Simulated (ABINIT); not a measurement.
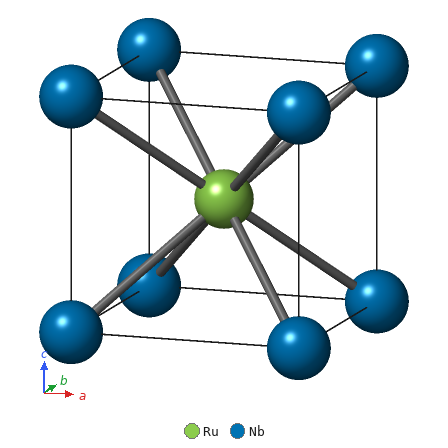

System: NbRu, space group Pm-3m (No. 221). The picture shows the conventional cell.

Input file:
```
# Datasets: one volume each
ndtset 7
getwfk -1
scalecart1 3*0.9795861087
scalecart2 3*0.9864848297
scalecart3 3*0.9932883884
scalecart4 3*1.0000000000
scalecart5 3*1.0066227096
scalecart6 3*1.0131594038
scalecart7 3*1.0196128224

# Pseudopotentials
pp_dirpath "./"
pseudos "Ru.LDA_PW-JTH.xml, Nb.LDA_PW-JTH.xml"

# Structure
acell 3*1.0 Angstrom
rprim
     3.1840000000     0.0000000000     0.0000000000
     0.0000000000     3.1840000000     0.0000000000
     0.0000000000     0.0000000000     3.1840000000
ntypat 2
znucl 44 41
natom 2
typat 1 2
xred
     0.5000000000     0.5000000000     0.5000000000
     0.0000000000     0.0000000000     0.0000000000

# Plane-wave basis
ecut 16.0
pawecutdg 32.0

# k points
kptopt 1
ngkpt 8 8 8
nshiftk 1
shiftk 0.0 0.0 0.0

# Exchange and correlation
ixc 7

# Bands and occupations
nband 19
occopt 3
tsmear 0.05 eV

# SCF cycle
nstep 100
tolvrs 1.0e-9

# Output
iomode 3
prtwf 1
prtden 0
prteig 0
prtebands 0
enunit 2
```

Command:
```bash
abinit run.abi > log 2>&1
```

Calculation (ABINIT 10.8.3): plane-wave DFT, no spin polarisation; energies at scaled volumes of the given cell, shape and fractions fixed, counted from the fit's minimum, third-order Birch-Murnaghan fit. Level: LDA.

- k mesh: 8×8×8
- occupations: Fermi–Dirac
- smearing width: 0.05 eV
- potentials: JTH PAW LDA v2.0
- wave cutoff: 435.4 eV
- program settings: ecut fine grid 870.764 eV

Describe the result: the energy and pressure against volume. The volume takes the values 15.17, 15.49, 15.82, 16.14, 16.46, 16.79, 17.11 Å³/atom.

A third-order Birch–Murnaghan fit gives V0 = 15.18 Å³/atom, B0 = 263 GPa and B′ = 4.3. The energy rises from 0 meV/atom at volume 15.17 Å³/atom to 163 meV/atom at 17.11 Å³/atom. The pressure falls from −0.18 GPa at volume 15.17 Å³/atom to −24.71 GPa at 17.11 Å³/atom.

```json
{"volume (Å³/atom)": "15.17", "energy (meV/atom)": "0", "pressure (GPa)": "-0.18"}
{"volume (Å³/atom)": "15.49", "energy (meV/atom)": "5", "pressure (GPa)": "-5.53"}
{"volume (Å³/atom)": "15.82", "energy (meV/atom)": "21", "pressure (GPa)": "-10.28"}
{"volume (Å³/atom)": "16.14", "energy (meV/atom)": "45", "pressure (GPa)": "-14.51"}
{"volume (Å³/atom)": "16.46", "energy (meV/atom)": "77", "pressure (GPa)": "-18.25"}
{"volume (Å³/atom)": "16.79", "energy (meV/atom)": "117", "pressure (GPa)": "-21.67"}
{"volume (Å³/atom)": "17.11", "energy (meV/atom)": "163", "pressure (GPa)": "-24.71"}
```

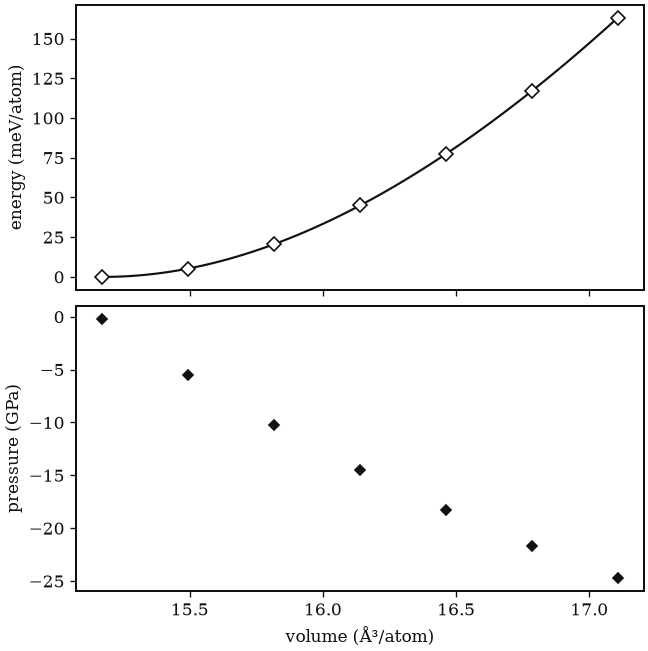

Limits of the calculation: the fit and the printed pressures don't fully agree, or the minimum lies near the end of the range; pressures at fixed basis lie under the slope of the energies.

Timing: the LDA equation of state behind this (2 atoms in its input) took 1.8 min of wall time on one thread of Arm Neoverse V1. The host was shared with other jobs, which can slow a run.
